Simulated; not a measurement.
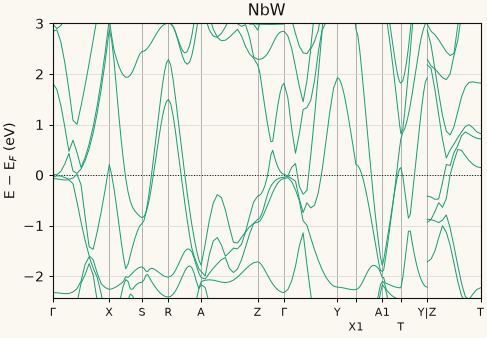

Band structure. Energies are counted from the Fermi level.

Calculation on NbW, space group Cmmm (No. 65), 2 atoms in the primitive cell; a = 2.79 Å, b = 2.79 Å, c = 4.60 Å, α = 90.00°, β = 90.00°, γ = 109.14°.

Level of theory: PBEsol, built-in PAW, no spin polarisation, no spin-orbit coupling, 10×10×6 k mesh, 420 eV cutoff, Fermi-Dirac smearing of 0.05 eV.

Question: Metal, semiconductor or insulator?

Answer: A metal: bands cross the Fermi level along this path.

Question: Which levels at X1 lie nearest to the Fermi level?

Answer: At X1 the nearest levels lie 2.26 eV below and 0.21 eV above the Fermi level.

Spin-orbit coupling is left out, which matters for W. The PAW data sets were made with another functional. The cell is at −7 GPa in this functional. The cell comes from a database of computed structures, and whether it is the stable form of this composition wasn't checked. Bands are joined in order of energy, so crossings between the computed points show as kinks or gaps. In reduced coordinates of the cell that was run, X is (0.377, 0.377, 0), S is (0, 0.5, 0), R is (0, 0.5, 0.5), A is (0.377, 0.377, 0.5), Z is (0, 0, 0.5), Y is (−0.5, 0.5, 0), X1 is (−0.377, 0.623, 0), A1 is (−0.377, 0.623, 0.5) and T is (−0.5, 0.5, 0.5).

The PBEsol band structure behind this (2 atoms in its input) took 3.9 s of wall time on 2 threads of Arm Neoverse V2, with a peak memory of 0.36 GiB. The command was `dft run input.yaml --threads 2 --pin off --max-ram 5632MiB --backend cpu --events-out ev --progress --plain --runs-dir out`. The host was shared, so the time is rough. The program was a development build.
